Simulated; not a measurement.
# AlRu (Pm-3m) under biaxial strain in the (111) plane, part 2 of 2

Wanted: the shifts of the zone-centre modes of AlRu (Pm-3m) with strain.

DFT LDA, scalar-relativistic, plane waves, PAW; PAW set soft_1.

So far, highest optical mode at the zone centre (no LO-TO term) (cm⁻¹): step 5 (modes at rest) 325.

## Step 7: Modes of this member: biaxial strain of +4 % in the (111) plane

The zone-centre modes follow for biaxial strain of +4 % in the (111) plane.

File input.yaml:

```yaml
crystal:
  lattice:
    - [3.0110240598, -0.0607598366, -0.0607598366]
    - [-0.0607598366, 3.0110240598, -0.0607598366]
    - [-0.0607598366, -0.0607598366, 3.0110240598]
  atoms:
    - { symbol: Al, position: [0.0, 0.0, 0.0] }
    - { symbol: Ru, position: [0.5, 0.5, 0.5] }
kpoints:
  mp_grid: { grid: [16, 16, 16] }
hamiltonian:
  xc: lda
  pseudopotentials: { kind: paw, paw: { folder: soft_1 }, xc_functional: pbe }
scf:
  occupations: { method: methfessel_paxton, width: 0.2 }
output:
  eigenvalues: true
phonons:
  method: dfpt
```

The run is started by

```sh
$ dft run input.yaml --threads 4 --pin off --max-ram 10240MiB --backend cpu --events-out ev --progress --plain --runs-dir out
```

Numbers of over 12 decimals in the logs are rounded to 6 here.

Output:

```text
[...]
Crystal: 2 atoms, lattice volume = 27.265 Å³
Basis set: ecut = 420 eV, 521 PW (Γ), exchange–correlation on 48×48×48 points (8 copies of the dense FFT grid, shifted against one another)
Bands: 14, of which v1, the nominal top of the filled ones, is band 10 counted from 1 (9 counted from 0)
Symmetry: 12 space group operations
k-points: 1098 of 4096 (irreducible under 2 space group operations, time reversal used)
[...]
SCF iter   1: F=—  HF=-6273.426992 eV  |F-HF|=—  |Δ(HF+E_count)|=         —  Δρ=1.14e-1  dr2=4.28e0  ethr=3.10e-3  ⟨swp⟩=4.6  Hψ=73099  notcnv=0
[...]
SCF iter   9: F=-6272.387858 eV  HF=-6272.387858 eV  |F-HF|=1.82e-12  |Δ(HF+E_count)|=  9.09e-12  S|Δr|=    0.00e0  Δρ=3.10e-8  dr2=1.24e-13  ethr=1.00e-12  ⟨swp⟩=5.3  Hψ=58119  notcnv=0
SCF 1 converged in 9 iterations: F = -6272.387858 eV  dr2 = 1.24e-13
[...]
SCF converged after 9 iterations
[...]
Free energy (F): -6272.387858 eV
[...]
Internal energy: -6272.386844 eV  (E = F + TS)
E sigma→0 (E₀):  -6272.387604 eV
Entropy (-TS):   -0.001014 eV (-0.507 meV/atom)
Fermi energy:    15.378103 eV
[...]
--- Band table (eV; the first three rows and the last of 1098) ---
  k-point 0: bands = [... 6 lower, 11.8888, 15.3270, 15.6170, 15.6170, 21.2595, 21.3678, 21.3678, 26.3076]
  k-point 1: bands = [... 6 lower, 11.9142, 15.2603, 15.5292, 15.5979, 20.9503, 21.4625, 21.5076, 26.1414]
  k-point 2: bands = [... 6 lower, 11.9874, 15.0450, 15.2966, 15.5899, 20.1111, 21.8920, 21.8965, 25.6943]
  k-point 1097: bands = [... 6 lower, 10.9774, 16.9050, 16.9050, 17.6151, 19.1350, 19.1350, 20.2727, 23.5447]
[...]
ASR residual: 4.826e-5 → 0.000e0 eV/Å²; symmetrization residual: 1.694e-6 eV/Å²
  ASR residual per site (eV/Å²): 9.31e-6 4.83e-5
  Γ frequencies (cm⁻¹): 0.00 0.00 0.00 258.52 258.52 350.42
[...]
```

Run time: 22 s. Hardware: 4 threads of Arm Neoverse V2, shared host; peak memory 1.3 GiB; 84 s of CPU time.

Numbers from this step:

```
sum-rule residual before enforcement                    : 4.83e-5 eV/Å²
point group                                             : -3m
highest optical mode at the zone centre (no LO-TO term) : 350.4 cm⁻¹
lowest optical zone-centre mode                         : 258.5 cm⁻¹
```

Patterns of degenerate modes are one choice out of their space. The modes at Γ (shares of kinetic energy by element, %):

```
mode  frequency (cm⁻¹)  symmetry  Al %  Ru %
   1               0.0  acoustic    21    79
   2               0.0  acoustic    21    79
   3               0.0  acoustic    21    79
   4             258.5        Eu    79    21
   5             258.5        Eu    79    21
   6             350.4       A2u    79    21
```

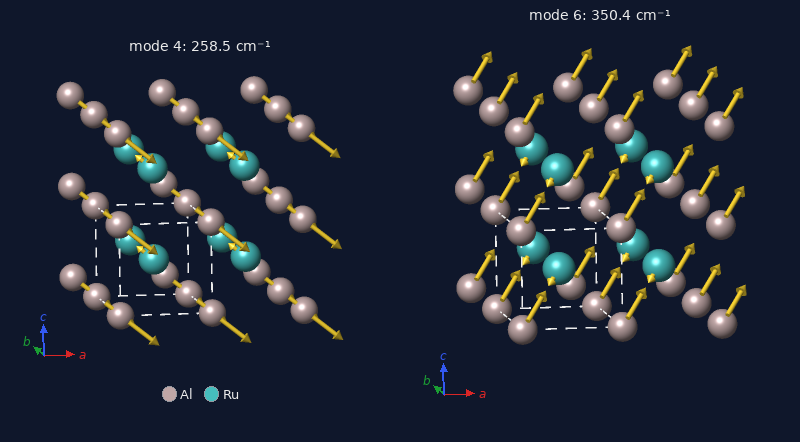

Displacement patterns of modes 4 and 6 at Γ; arrows are exaggerated. 2×2×2 cells are drawn. Some periodic images of atoms are drawn too.

The lowest optical mode is real, 259 cm⁻¹, and the highest lies at 350.4 cm⁻¹.

For the highest optical mode at the zone centre (no LO-TO term), step 5 gave 325 cm⁻¹; this run, with strain 4 %, gives 350 cm⁻¹ (+8 %).

## Step 8: Relaxation of a member: biaxial strain of -4 % in the (111) plane

The cell takes a biaxial strain of -4 % in the (111) plane. The strained lengths are held, while the rest of the cell and the atoms relax.

input.yaml, the sections that differ from step 7:

```yaml
crystal:
  lattice:
    - [2.8982533311, 0.0627605036, 0.0627605036]
    - [0.0627605036, 2.8982533311, 0.0627605036]
    - [0.0627605036, 0.0627605036, 2.8982533311]
  atoms:
    - { symbol: Al, position: [0.0, 0.0, 0.0] }
    - { symbol: Ru, position: [0.5, 0.5, 0.5] }
  conventional_axes: [[1, -1, 0], [0, 1, -1], [1, 1, 1]]
output:
  forces: true
  stress: true
  eigenvalues: true
relax:
  adjacent_minimum: "off"
  f_tol: 0.001
  max_steps: 60
  cell: { stress_tol: 0.01, fix: [a, b, gamma] }
# kpoints, hamiltonian, scf: as in step 7
# phonons: removed
```

Output:

```text
[...]
Crystal: 2 atoms, lattice volume = 24.311 Å³
Basis set: ecut = 420 eV, 467 PW (Γ)
Bands: 14, of which v1, the nominal top of the filled ones, is band 10 counted from 1 (9 counted from 0)
Symmetry: 12 space group operations
[...]
k-points: 417 of 4096
[...]
k-point 416: bands = [... 6 lower, 12.4400, 19.2782, 19.2782, 20.0086, 21.5158, 22.2576, 22.2576, 26.0539]
--- Relaxed structure (5 steps of the walk, 5 accepted, 2 SCFs on fresh bases) ---
[...]
cell:  # Å, volume = 24.5466 Å³
    - [2.908012, 0.072520, 0.072520]
    - [0.072520, 2.908012, 0.072520]
    - [0.072520, 0.072520, 2.908012]
  atoms:
    - { symbol: Al, position: [0, 0, 0] }
    - { symbol: Ru, position: [0.500000, 0.500000, 0.500000] }
[key lines of the parts left out:]
SCF converged after 4 iterations
Free energy (F): -6272.370981 eV
Fermi energy:    17.472261 eV
P = ⅓ Tr σ = 13.6736 GPa (136.736 kbar)
```

It took 10 s on 4 threads; peak memory 0.43 GiB.

Step by step:

```
step  energy less that of the first step (eV)  largest force component (eV/Å)  pressure (GPa)  volume (Å³)
   1                                   0.0000                          0.0000           16.22        24.31
   2                                  -0.0024                          0.0000           13.96        24.52
   3                                  -0.0024                          0.0000           13.69        24.54
   4                                  -0.0024                          0.0000           13.68        24.54
  5*                                  -0.0027                          0.0000           13.69        24.54
   6                                  -0.0027                          0.0000           13.67        24.55
  7*                                  -0.0027                          0.0000           13.67        24.55
```

Relaxation steps marked * repeat the geometry before them on a plane-wave basis chosen anew for their cell, so energy and pressure can jump there.

The run keeps the 12 symmetry operations that it works with, so distortions that break them were not tested.

```
conventional cell, symmetrised  before  after  change
                         a (Å)   4.010  4.010  +0.0 %
                         b (Å)   4.010  4.010  +0.0 %
                         c (Å)   5.237  5.288  +1.0 %
              volume (Å³/atom)   12.16  12.27  +1.0 %
```

The relaxed structure:

```xyz
2
Lattice="2.9080 0.0725 0.0725 0.0725 2.9080 0.0725 0.0725 0.0725 2.9080" Properties=species:S:1:pos:R:3 pbc="T T T"
Al    0.0000    0.0000    0.0000
Ru    1.5265    1.5265    1.5265
```

This step gave:

| Item | Value |
| --- | --- |
| pressure | 13.67 GPa |
| volume per atom | 12.27 Å³ |

The forces vanish by symmetry.

The cell grew by 1.0 % in volume.

## Step 9: Modes of this member: biaxial strain of -4 % in the (111) plane

The zone-centre modes follow for biaxial strain of -4 % in the (111) plane.

input.yaml, the sections that differ from step 8:

```yaml
crystal:
  lattice:
    - [2.9080124727, 0.0725196452, 0.0725196452]
    - [0.0725196452, 2.9080124727, 0.0725196452]
    - [0.0725196452, 0.0725196452, 2.9080124727]
  atoms:
    - { symbol: Al, position: [0.0, 0.0, 0.0] }
    - { symbol: Ru, position: [0.5, 0.5, 0.5] }
output:
  eigenvalues: true
phonons:
  method: dfpt
# kpoints, hamiltonian, scf: as in step 8
# relax: removed
```

Output:

```text
[...]
Crystal: 2 atoms, lattice volume = 24.547 Å³
Basis set: ecut = 420 eV, 467 PW (Γ), exchange–correlation on 40×40×40 points (8 copies of the dense FFT grid, shifted against one another)
Bands: 14, of which v1, the nominal top of the filled ones, is band 10 counted from 1 (9 counted from 0)
Symmetry: 12 space group operations
k-points: 1098 of 4096 (irreducible under 2 space group operations, time reversal used)
[...]
k-point 2: bands = [... 6 lower, 13.5166, 17.1100, 17.3067, 17.7504, 22.7183, 24.5683, 24.5816, 28.2775]
  k-point 1097: bands = [... 6 lower, 12.4400, 19.2782, 19.2782, 20.0086, 21.5158, 22.2576, 22.2576, 26.0539]
[...]
ASR residual: 9.460e-5 → 0.000e0 eV/Å²; symmetrization residual: 4.053e-6 eV/Å²
  ASR residual per site (eV/Å²): 3.09e-5 9.46e-5
  Γ frequencies (cm⁻¹): 0.00 0.00 0.00 293.03 389.71 389.71
[...]
[key lines of the parts left out:]
SCF converged after 8 iterations
Free energy (F): -6272.370982 eV
Fermi energy:    17.472259 eV
```

It took 18 s on 4 threads; peak memory 1.2 GiB; 65 s of CPU time.

Numbers from this step:

| Item | Value |
| --- | --- |
| sum-rule residual before enforcement | 9.46e-5 eV/Å² |
| highest optical mode at the zone centre (no LO-TO term) | 389.7 cm⁻¹ |
| lowest optical zone-centre mode | 293.0 cm⁻¹ |

Patterns of degenerate modes are one choice out of their space. The modes at Γ (shares of kinetic energy by element, %):

```
mode  frequency (cm⁻¹)  symmetry  Al %  Ru %
   1               0.0  acoustic    21    79
   2               0.0  acoustic    21    79
   3               0.0  acoustic    21    79
   4             293.0       A2u    79    21
   5             389.7        Eu    79    21
   6             389.7        Eu    79    21
```

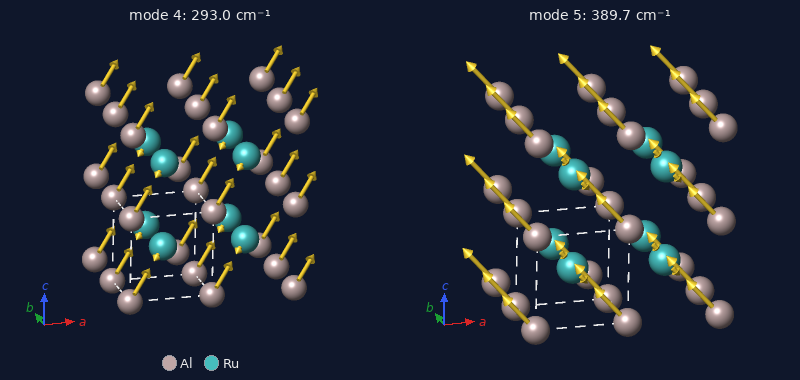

Displacement patterns of modes 4 and 5 at Γ; arrows are exaggerated. 2×2×2 cells are drawn. Some periodic images of atoms are drawn too.

The lowest optical mode is real, 293 cm⁻¹, and the highest lies at 389.7 cm⁻¹.

Between step 5 and this run (strain -4 %) the value for the highest optical mode at the zone centre (no LO-TO term) moves from 325 cm⁻¹ to 390 cm⁻¹ (+20 %).

## Step 10: All members side by side

The members are set side by side, also those not shown above.

Stress is positive in compression; energies are extrapolated to zero smearing, and E0 is that at rest; the edges not held and the atoms are relaxed in each cell; all runs use 16×16×16 k points and Methfessel-Paxton smearing of 0.2 eV. State of the crystal along the series:

```
strain (%)  in-plane stress (GPa)  free strain along [111] (%)  E - E0 (meV/atom)
        -4                  20.51                        3.366              63.61
        -3                  15.07                        2.375              35.25
        -2                  9.807                        1.494              15.41
        -1                  4.774                       0.7063              3.789
         0                0.00369                            0                  0
         1                  -4.49                      -0.6319              3.654
         2                 -8.691                       -1.201              14.35
         3                 -12.59                       -1.712              31.66
         4                  -16.2                       -2.171              55.19
```

Optical modes are counted from below at rest and tracked from member to member by their patterns, and modes that stay within 0.3 cm⁻¹ of each other stand once; labels, where given, are those at rest; the edges not held and the atoms are relaxed in each cell; all runs use 16×16×16 k points and Methfessel-Paxton smearing of 0.2 eV. Optical modes along the series:

```
strain (%)  optical mode 1 T1u, doublet (cm⁻¹)  optical mode 2 T1u, singlet (cm⁻¹)
        -4                               389.7                                 293
        -3                                 374                               301.7
        -2                                 358                                 310
        -1                               341.7                               317.9
         0                               325.4                               325.4
         1                               308.8                               332.3
         2                               292.2                               338.8
         3                               275.4                               344.8
         4                               258.5                               350.4
```

Value and slope at zero strain of a cubic (a lower polynomial where under five rows exist) through the rows within 2 % of rest. Slopes at rest:

```
                       mode  frequency (cm⁻¹)  shift per percent of strain (cm⁻¹)  shift per GPa of compressive stress (cm⁻¹)
optical mode 1 T1u, doublet             325.3                              -16.47                                        3.55
optical mode 2 T1u, singlet             325.3                                7.21                                       -1.55
```

## Step 11: Outcome

```yaml
members: 9
highest_optical_mode_at_the_zone_centre_no_lo_to_term_at_rest: 325.4 cm⁻¹
biaxial_modulus_in_the_111_plane: 463 GPa
optical_mode_1_t1u_doublet_shift_per_percent: -16.47 cm⁻¹
optical_mode_2_t1u_singlet_shift_per_percent: 7.21 cm⁻¹
```

What this shows: The stress changes by 4.63 GPa for each percent, a biaxial modulus of 463 GPa in the (111) plane. For each percent the free edge responds with -0.67 %. The strain lowers the symmetry: the level at 325.4 cm⁻¹ splits, into 389.7 and 293.0 cm⁻¹ at -4 %. The fastest shift in the table of slopes is -16.5 cm⁻¹ for each percent (optical mode 1 T1u, doublet), or 3.5 cm⁻¹ for each GPa of compressive stress. For small strain, the measured shift of a line that Raman or infrared light can see, divided by its slope, estimates the stress, if the state of stress is of this kind. These are harmonic frequencies at zero temperature: anharmonic shifts, linewidths and thermal expansion are left out. With no gap, or one that is small against the smearing, the frequencies hang on the k mesh and the smearing, most of all near Kohn anomalies. The runs are without spin polarisation, although the cell has an odd electron count. The PAW files were made for PBE; the program adapts parts of them to the functional of the run, but their partial waves stay those of PBE, an approximation that was not tested in this session. Only the zone centre was solved, so an instability at another wavevector cannot show here.

[Logs are printed without paths, hosts, clocks, repeated set-up lines and the standing remarks that a program may print on its own settings, such as how far it seeks lower states.]

[Hosts, paths, dates, database ids (printed as entryN), source tags and the programs' standing remarks are cut or masked in the printed files.]
